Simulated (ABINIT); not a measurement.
## KBr (Pm-3m): G0W0 in ABINIT against the plane-wave cutoff

Wanted: the cheapest plane-wave cutoff that holds the gap of KBr (Pm-3m).

Main program and level: ABINIT 10.8.3; LDA and many-body steps on it, plane waves.

## Step 1: Set-up

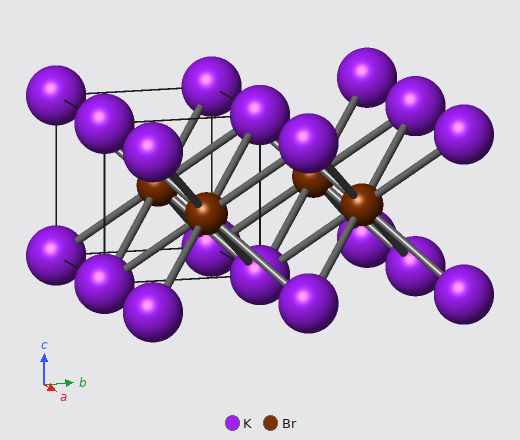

The cell as given, slightly off an axis (potassium purple, bromine brown). 2×2×1 cells are drawn. Some periodic images of atoms are drawn too.

The cell and positions are those that the Materials Project relaxed with its own functionals (PBE, PBE+U or r2SCAN), kept fixed. This is not the form that KBr usually takes at ambient conditions.

## Step 2: Empty states on the mesh, 2×2×2 mesh, 123 bands

This step: ABINIT 10.8.3; DFT, LDA, plane waves, norm-conserving pseudopotentials.

The sums over transitions need many empty states on a uniform mesh; this step solves for them.

Input file run.abi:

```
acell 3*1.0 Angstrom
rprim 
  4.043499000000 0.000000000000 0.000000000000
  0.000000000000 4.043499000000 0.000000000000
  0.000000000000 0.000000000000 4.043499000000
ntypat 2
znucl 19 35
natom 2
typat 1 2
xred 
  0.000000000000 0.000000000000 0.000000000000
  0.500000000000 0.500000000000 0.500000000000
pp_dirpath "pseudos"
pseudos "K.upf, Br.upf"
ecut 32
ngkpt 2 2 2
nshiftk 1
shiftk 0 0 0
kptopt 1
chksymbreak 0
irdden 1
istwfk *1
nband 123
prtvol 0
optdriver 6
gwr_task "HDIAGO"
paral_kgb 0
occopt 1
indata_prefix "in"
outdata_prefix "out"
tmpdata_prefix "tmp"
```

The run is started by

```
$ OMP_NUM_THREADS=1 mpirun -n 4 abinit run.abi > log
```

Numbers of over 12 decimals in the logs are rounded to 6 here.

The log of the run:

```text
.Version 10.8.3 of ABINIT. v10.8.2 released Aug 2026.

 Symmetries : space group Pm -3 m (#221); Bravais cP (primitive cubic)
[... echo of the input left out ...]
== DATASET  1 ==================================================================
-   mpi_nproc: 4, omp_nthreads: 1 (-1 if OMP is not activated)

--- !DatasetInfo
iteration_state: {dtset: 1, }
dimensions: {natom: 2, nkpt: 4, mband: 123, nsppol: 1, nspinor: 1, nspden: 1, mpw: 3900, }
cutoff_energies: {ecut:  32.0, pawecutdg:  -1.0, }
[...]
Indirect band gap semiconductor
 Fundamental gap:     3.473 (eV)
   VBM:     0.934 (eV) at k: [ 5.0000E-01,  5.0000E-01,  0.0000E+00]
   CBM:     4.407 (eV) at k: [ 0.0000E+00,  0.0000E+00,  0.0000E+00]
 Direct gap:         3.741 (eV) at k: [ 0.0000E+00,  0.0000E+00,  0.0000E+00]

== END DATASET(S) ==============================================================
================================================================================

 -outvars: echo values of variables after computation  --------
           etotal      0.0000000000E+00
            nband         123
             nkpt           4
          spgroup         221
 [... the other variables as echoed above ...]

 Calculation completed.
```

Elapsed: 35 s, on 4 MPI ranks of Arm Neoverse V2, shared host; peak memory 3.4 GiB.

This step gave:

* gap: 3.473 eV
* k of the valence top: 0.5, 0.5, 0
* k of the conduction bottom: 0, 0, 0
* least direct gap: 3.741 eV
* k points computed: 4
* lowest point of the top converged band, above the valence top: 72.6604 eV

On this mesh the gap is 3.473 eV.

The density comes from a self-consistent run that is not shown.

## Step 3: Empty states on the mesh, 2×2×2 mesh, 39 bands

run.abi: that of step 2 with these lines changed.

```diff
@@ -14,3 +14,3 @@
 pseudos "K.upf, Br.upf"
-ecut 32
+ecut 19
 ngkpt 2 2 2
@@ -20,10 +20,10 @@
 chksymbreak 0
+iscf -2
 irdden 1
 istwfk *1
-nband 123
+nband 39
+nbdbuf 4
+tolwfr 1e-09
+nstep 60
 prtvol 0
-optdriver 6
-gwr_task "HDIAGO"
-paral_kgb 0
-occopt 1
 indata_prefix "in"
```

The log of the run:

```text
.Version 10.8.3 of ABINIT. v10.8.2 released Aug 2026.

 Symmetries : space group Pm -3 m (#221); Bravais cP (primitive cubic)
[... echo of the input left out ...]
== DATASET  1 ==================================================================
-   mpi_nproc: 4, omp_nthreads: 1 (-1 if OMP is not activated)

--- !DatasetInfo
iteration_state: {dtset: 1, }
dimensions: {natom: 2, nkpt: 4, mband: 39, nsppol: 1, nspinor: 1, nspden: 1, mpw: 1791, }
cutoff_energies: {ecut:  19.0, pawecutdg:  -1.0, }
[...]
0.54584    0.54584    0.54584    0.62972    0.62972    0.62972    0.63603    0.63603
   0.63603    0.76762    0.81428    0.81428    0.87985    0.99409    0.99409    0.99409
   1.11920    1.11920    1.12199    1.12199    1.12199    1.19472    1.19599
 prteigrs : prtvol=0 or 1, do not print more k-points.

== END DATASET(S) ==============================================================
================================================================================

 -outvars: echo values of variables after computation  --------
            nband          39
             nkpt           4
          spgroup         221
 [... the other variables as echoed above ...]

 Calculation completed.
```

Elapsed: 2.8 s, on 4 MPI ranks; peak memory 0.07 GiB; 11 s of CPU time.

This step gave:

```
gap                                                           : 3.488 eV
k of the valence top                                          : 0.5, 0.5, 0
k of the conduction bottom                                    : 0, 0, 0
least direct gap                                              : 3.757 eV
k points computed                                             : 4
lowest point of the top converged band, above the valence top : 25.52 eV
```

On this mesh the gap is 3.488 eV.

## Step 4: Empty states on the mesh, 2×2×2 mesh, 39 bands

run.abi: that of step 3 with these lines changed.

```diff
@@ -14,3 +14,3 @@
 pseudos "K.upf, Br.upf"
-ecut 19
+ecut 26
 ngkpt 2 2 2
```

The log of the run:

```text
.Version 10.8.3 of ABINIT. v10.8.2 released Aug 2026.

 Symmetries : space group Pm -3 m (#221); Bravais cP (primitive cubic)
[... echo of the input left out ...]
== DATASET  1 ==================================================================
-   mpi_nproc: 4, omp_nthreads: 1 (-1 if OMP is not activated)

--- !DatasetInfo
iteration_state: {dtset: 1, }
dimensions: {natom: 2, nkpt: 4, mband: 39, nsppol: 1, nspinor: 1, nspden: 1, mpw: 2872, }
cutoff_energies: {ecut:  26.0, pawecutdg:  -1.0, }
[...]
0.54583    0.54583    0.54583    0.62513    0.62513    0.62513    0.63596    0.63596
   0.63596    0.76642    0.80286    0.80286    0.87977    0.99414    0.99414    0.99414
   1.10785    1.10785    1.10785    1.11761    1.11761    1.19460    1.19557
 prteigrs : prtvol=0 or 1, do not print more k-points.

== END DATASET(S) ==============================================================
================================================================================

 -outvars: echo values of variables after computation  --------
            nband          39
             nkpt           4
          spgroup         221
 [... the other variables as echoed above ...]

 Calculation completed.
```

Run time: 3.3 s. Hardware: 4 MPI ranks; peak memory 0.25 GiB; 13 s of CPU time.

Numbers from this step:

| Item | Value |
| --- | --- |
| gap | 3.474 eV |
| k of the valence top | 0.5, 0.5, 0 |
| k of the conduction bottom | 0, 0, 0 |
| least direct gap | 3.742 eV |
| k points computed | 4 |
| lowest point of the top converged band, above the valence top | 25.34 eV |

On this mesh the gap is 3.474 eV.

## Step 5: Empty states on the mesh, 2×2×2 mesh, 39 bands

run.abi: that of step 4 with these lines changed.

```diff
@@ -14,3 +14,3 @@
 pseudos "K.upf, Br.upf"
-ecut 26
+ecut 40
 ngkpt 2 2 2
```

The log of the run:

```text
.Version 10.8.3 of ABINIT. v10.8.2 released Aug 2026.

 Symmetries : space group Pm -3 m (#221); Bravais cP (primitive cubic)
[... echo of the input left out ...]
== DATASET  1 ==================================================================
-   mpi_nproc: 4, omp_nthreads: 1 (-1 if OMP is not activated)

--- !DatasetInfo
iteration_state: {dtset: 1, }
dimensions: {natom: 2, nkpt: 4, mband: 39, nsppol: 1, nspinor: 1, nspden: 1, mpw: 5449, }
cutoff_energies: {ecut:  40.0, pawecutdg:  -1.0, }
[...]
0.54582    0.54582    0.54582    0.62456    0.62456    0.62456    0.63596    0.63596
   0.63596    0.76634    0.80129    0.80129    0.87976    0.99411    0.99411    0.99411
   1.10557    1.10557    1.10557    1.11745    1.11745    1.19457    1.19477
 prteigrs : prtvol=0 or 1, do not print more k-points.

== END DATASET(S) ==============================================================
================================================================================

 -outvars: echo values of variables after computation  --------
            nband          39
             nkpt           4
          spgroup         221
 [... the other variables as echoed above ...]

 Calculation completed.
```

The job ended after 5.4 s (4 MPI ranks; peak memory 0.28 GiB).

Numbers from this step:

```yaml
gap: 3.473 eV
k_of_the_valence_top: 0.5, 0.5, 0
k_of_the_conduction_bottom: 0, 0, 0
least_direct_gap: 3.742 eV
k_points_computed: 4
lowest_point_of_the_top_converged_band_above_the_valence_top: 25.32 eV
```

On this mesh the gap is 3.473 eV.

## Step 6: Screening, 2×2×2 mesh, 35 bands, screening to 106.1 eV

The RPA dielectric matrix is built and inverted for each q.

This step: RPA screening on LDA, plane waves, norm-conserving pseudopotentials.

run.abi: that of step 5 with these lines changed.

```diff
@@ -14,3 +14,3 @@
 pseudos "K.upf, Br.upf"
-ecut 40
+ecut 19
 ngkpt 2 2 2
@@ -20,10 +20,11 @@
 chksymbreak 0
-iscf -2
-irdden 1
 istwfk *1
-nband 39
-nbdbuf 4
-tolwfr 1e-09
-nstep 60
-prtvol 0
+occopt 1
+irdwfk 1
+optdriver 3
+nband 35
+ecuteps 3.9
+inclvkb 2
+awtr 1
+symchi 1
 indata_prefix "in"
```

The log of the run:

```text
.Version 10.8.3 of ABINIT. v10.8.2 released Aug 2026.

 Symmetries : space group Pm -3 m (#221); Bravais cP (primitive cubic)
[... echo of the input left out ...]
== DATASET  1 ==================================================================
-   mpi_nproc: 4, omp_nthreads: 1 (-1 if OMP is not activated)

--- !DatasetInfo
iteration_state: {dtset: 1, }
dimensions: {natom: 2, nkpt: 4, mband: 35, nsppol: 1, nspinor: 1, nspden: 1, mpw: 1791, }
cutoff_energies: {ecut:  19.0, pawecutdg:  -1.0, }
electrons: {nelect:   1.60000000E+01, charge:   0.00000000E+00, occopt:   1.00000000E+00, tsmear:   1.00000000E-02, }

 SCREENING: Calculation of the susceptibility and dielectric matrices

 Based on a program developped by R.W. Godby, V. Olevano, G. Onida, and L. Reining.
 Incorporated in ABINIT by V. Olevano, G.-M. Rignanese, and M. Torrent.
.Using double precision arithmetic ; gwpc =  8

[... cell and pseudopotentials left out ...]
--------------------------------------------------------------------------------

 ==== K-mesh for the wavefunctions ====
 Number of points in the irreducible wedge :     4
[... list of points left out ...]
 Together with 48 symmetry operations and time-reversal symmetry
 yields     8 points in the full Brillouin Zone.

 ==== Q-mesh for the screening function ====
 Number of points in the irreducible wedge :     4
[... list of points left out ...]
 Together with 48 symmetry operations and time-reversal symmetry
 yields     8 points in the full Brillouin Zone.

 setmesh: FFT mesh size selected  =    24x   24x   24
          total number of points  =        13824

 vcoul_init : cutoff-mode = AUXILIARY_FUNCTION
 q-points for optical limit:   1
     1)      0.000010    0.000020    0.000030

- screening: taking advantage of time-reversal symmetry
- Maximum band index for partially occupied states nbvw = 8
- Remaining bands to be divided among processors   nbcw = 27
- Number of bands treated by each node ~6

 Number of electrons calculated from density =   16.0000; Expected =   16.0000
 average of density, n =  0.035863
 r_s =    1.8811
 omega_plasma =   18.2676 [eV]

 calculating chi0 at frequencies [eV] :
  1    0.000000E+00    0.000000E+00
  2    0.000000E+00    1.826759E+01

--------------------------------------------------------------------------------
  q-point number  1        q = ( 0.000000, 0.000000, 0.000000) [r.l.u.]
--------------------------------------------------------------------------------
[... chi0 elements left out ...]
 For q-point:  0.000010 0.000020 0.000030
  dielectric constant =   3.7375
  dielectric constant without local fields =   4.3901

  Average fulfillment of the sum rule on Im[epsilon] for q-point    1 :     48.21  [%]
[... wings left out ...]
  q-point number  2        q = ( 0.500000, 0.000000, 0.000000) [r.l.u.]
--------------------------------------------------------------------------------
[... chi0 elements left out ...]
  Average fulfillment of the sum rule on Im[epsilon] for q-point    2 :     63.50  [%]

 [... 2 further q-points ...]
```

Run time: 2.2 s. Hardware: 4 MPI ranks; peak memory 0.09 GiB; 8.5 s of CPU time.

This step gave:

| Property | Result |
| --- | --- |
| ε∞ with local fields, on this mesh, along the program's q direction | 3.737 |
| the same without local fields | 4.390 |
| plasma frequency | 18.27 eV |
| plane waves in the screening matrix | 171 |

Local fields lower ε∞ by 15 %. On a Γ-centred mesh this coarse the value itself is usually too large, while a short band sum pulls it down.

## Step 7: 19 Ha

This step: G0W0 on LDA, plane waves, norm-conserving pseudopotentials.

run.abi: that of step 6 with these lines changed.

```diff
@@ -23,8 +23,17 @@
 irdwfk 1
-optdriver 3
+optdriver 4
 nband 35
+gwcalctyp 0
+ecutsigx 19
+symsigma 1
+nkptgw 2
+kptgw 
+  0.5000000000 0.5000000000 0.0000000000
+  0.0000000000 0.0000000000 0.0000000000
+bdgw 
+  6 10
+  6 11
 ecuteps 3.9
-inclvkb 2
-awtr 1
-symchi 1
+irdscr 1
+ppmodel 1
 indata_prefix "in"
```

The log of the run:

```text
.Version 10.8.3 of ABINIT. v10.8.2 released Aug 2026.

 Symmetries : space group Pm -3 m (#221); Bravais cP (primitive cubic)
[... echo of the input left out ...]
== DATASET  1 ==================================================================
-   mpi_nproc: 4, omp_nthreads: 1 (-1 if OMP is not activated)

--- !DatasetInfo
iteration_state: {dtset: 1, }
dimensions: {natom: 2, nkpt: 4, mband: 35, nsppol: 1, nspinor: 1, nspden: 1, mpw: 1791, }
cutoff_energies: {ecut:  19.0, pawecutdg:  -1.0, }
electrons: {nelect:   1.60000000E+01, charge:   0.00000000E+00, occopt:   1.00000000E+00, tsmear:   1.00000000E-02, }

 SIGMA: Calculation of the GW corrections

 Based on a program developped by R.W. Godby, V. Olevano, G. Onida, and L. Reining.
 Incorporated in ABINIT by V. Olevano, G.-M. Rignanese, and M. Torrent.
.Using double precision arithmetic ; gwpc =  8

[... cell and pseudopotentials left out ...]
--------------------------------------------------------------------------------

 ==== K-mesh for the wavefunctions ====
 Number of points in the irreducible wedge :     4
[... list of points left out ...]
 Together with 48 symmetry operations and time-reversal symmetry
 yields     8 points in the full Brillouin Zone.

 ==== Q-mesh for screening function ====
 Number of points in the irreducible wedge :     4
[... list of points left out ...]
 Together with 48 symmetry operations and time-reversal symmetry
 yields     8 points in the full Brillouin Zone.

 vcoul_init : cutoff-mode = AUXILIARY_FUNCTION
 q-points for optical limit:   1
     1)      0.000010    0.000020    0.000030
 setmesh: FFT mesh size selected  =    30x   30x   30
          total number of points  =        27000

 Number of electrons calculated from density =   16.0000; Expected =   16.0000
 average of density, n =  0.035863
 r_s =    1.8811
 omega_plasma =   18.2676 [eV]

 === KS Band Gaps ===
  >>>> For spin  1
   Minimum direct gap =   3.7569 [eV], located at k-point      :   0.0000  0.0000  0.0000
   Fundamental gap    =   3.4879 [eV], Top of valence bands at :   0.5000  0.5000  0.0000
                                       Bottom of conduction at :   0.0000  0.0000  0.0000
 SIGMA fundamental parameters:
 PLASMON POLE MODEL  1
 number of plane-waves for SigmaX                 1791
 number of plane-waves for SigmaC and W            171
 number of plane-waves for wavefunctions          1791
 number of bands                                    35
 number of independent spin polarizations            1
 number of spinorial components                      1
 number of k-points in IBZ                           4
 number of q-points in IBZ                           4
 number of symmetry operations                      48
 number of k-points in BZ                            8
 number of q-points in BZ                            8
 number of frequencies for dSigma/dE                 9
 frequency step for dSigma/dE [eV]                0.25
 number of omega for Sigma on real axis              0
 max omega for Sigma on real axis  [eV]           0.00
 zcut for avoiding poles [eV]                     0.10

 EPSILON^-1 parameters (SCR file):
 dimension of the eps^-1 matrix on file            171
 dimension of the eps^-1 matrix used               171
 number of plane-waves for wavefunctions          1791
 number of bands                                    35
 number of q-points in IBZ                           4
 number of frequencies                               2
 number of real frequencies                          1
 number of imag frequencies                          1

 matrix elements of self-energy operator (all in [eV])

 Perturbative Calculation

--- !SelfEnergy_ee
iteration_state: {dtset: 1, }
kpoint     : [   0.500,    0.500,    0.000, ]
spin       : 1
KS_gap     :    4.943
QP_gap     :    7.310
Delta_QP_KS:    2.367
data: !SigmaeeData |
     Band     E0 <VxcDFT>   SigX SigC(E0)      Z dSigC/dE  Sig(E)    E-E0       E
        6  -0.481 -11.783 -15.593   2.553   0.790  -0.265 -12.776  -0.994  -1.474
        7  -0.481 -11.783 -15.593   2.553   0.790  -0.265 -12.776  -0.994  -1.474
        8   0.940 -12.876 -16.623   2.698   0.811  -0.233 -13.727  -0.851   0.089
        9   5.883  -7.803  -3.125  -2.893   0.850  -0.177  -6.287   1.516   7.400
       10   7.225  -8.892  -3.751  -2.852   0.846  -0.181  -6.955   1.937   9.163

--- !SelfEnergy_ee
iteration_state: {dtset: 1, }
kpoint     : [   0.000,    0.000,    0.000, ]
spin       : 1
KS_gap     :    3.757
QP_gap     :    6.036
Delta_QP_KS:    2.279
data: !SigmaeeData |
     Band     E0 <VxcDFT>   SigX SigC(E0)      Z dSigC/dE  Sig(E)    E-E0       E
        6   0.671 -12.658 -16.412   2.662   0.811  -0.233 -13.544  -0.886  -0.215
        7   0.671 -12.658 -16.412   2.662   0.811  -0.233 -13.544  -0.886  -0.215
        8   0.671 -12.658 -16.412   2.662   0.811  -0.233 -13.544  -0.886  -0.215
        9   4.428  -7.876  -3.256  -2.977   0.848  -0.179  -6.483   1.393   5.821
       10   6.574  -8.213  -3.294  -2.838   0.849  -0.178  -6.445   1.768   8.342
       11   6.574  -8.213  -3.294  -2.838   0.849  -0.178  -6.445   1.768   8.342

== END DATASET(S) ==============================================================
================================================================================

 -outvars: echo values of variables after computation  --------
           etotal      0.0000000000E+00
            nband          35
             nkpt           4
          spgroup         221
 [... the other variables as echoed above ...]

 Calculation completed.
```

The job ended after 2.5 s (4 MPI ranks; peak memory 0.1 GiB; 9.7 s of CPU time).

Numbers from this step:

```yaml
g0w0_gap_on_the_points_computed: 5.732 eV
starting_gap_on_the_mesh: 3.488 eV
k_of_the_valence_top: 0.5, 0.5, 0
k_of_the_conduction_bottom: 0, 0, 0
z_at_the_valence_top: 0.811
z_at_the_conduction_bottom: 0.848
least_direct_g0w0_gap_on_the_computed_points: 6.036 eV
```

(Part 1 of 2 ends here.)

[Paths, hosts, dates, memory and timing lines, banners, echoed tables and standing remarks are left out of the program output.]

[Logs are printed without paths, hosts, clocks, repeated set-up lines and the standing remarks that a program may print on its own settings, such as how far it seeks lower states.]

[Runs of the session that timed out or met a known fault of the program may be left out.]

[Hosts, paths, dates, database ids (printed as entryN), source tags and the programs' standing remarks are cut or masked in the printed files.]

[G0W0 gaps are taken among the corrected bands and points alone; a level outside them can change the order at an edge.]

[Where the unnamed code stands beside ABINIT at settings called matched, ABINIT's density can come from a denser mesh and the files from another edition; pairs whose starting gaps differed by over 0.03 eV were left out, so agreement reads better than it is.]
